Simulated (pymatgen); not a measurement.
# X-ray and neutron powder patterns of FeF₃

FeF₃, cubic, space group Fd3̄m (No. 227), with a = 10.325 Å. Both patterns were computed from this one structure by kinematic theory, for Mo Kα₁ radiation (0.7093 Å) and neutrons of 1.622 Å (nuclear scattering alone). The axis d doesn’t depend on the wavelength, so lines of the same planes stand at the same place.

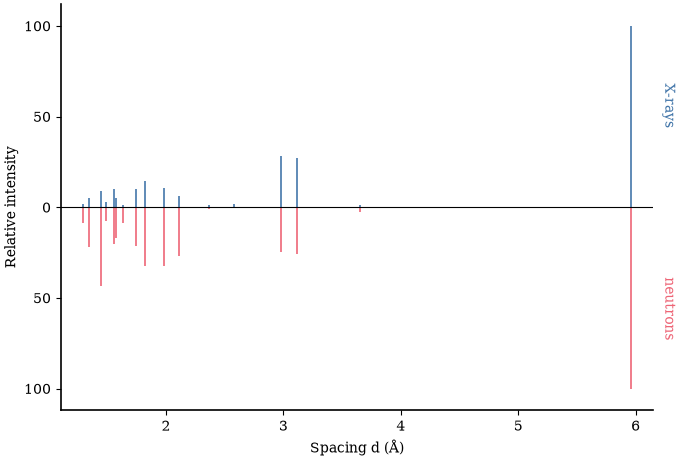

(111), at d = 5.961 Å, is the strongest line with both in the range shown. (551) goes from 9 % with X-rays to 43 % with neutrons. X-rays scatter from electrons, so Fe with 26 of them outweighs F with 9, and the atoms' scattering falls off towards small d. Neutrons scatter from nuclei, without such a fall-off, and with scattering lengths that have nothing to do with the number of electrons: 9.4 fm for Fe and 5.7 fm for F. The X-ray pattern was computed with B factors of 1.5 to 1.9 Å², the neutron pattern with a B factor of 0.9 Å². Both patterns are scaled to their strongest line in the range shown; lines under about 0.5 % are missing.

Run times and hardware (pymatgen, FeF3), all on 1 thread of Arm Neoverse V1, shared host:

| run | wall time |
| --- | --- |
| X-ray powder pattern | 1.8 s |
| neutron powder pattern | 1.5 s |
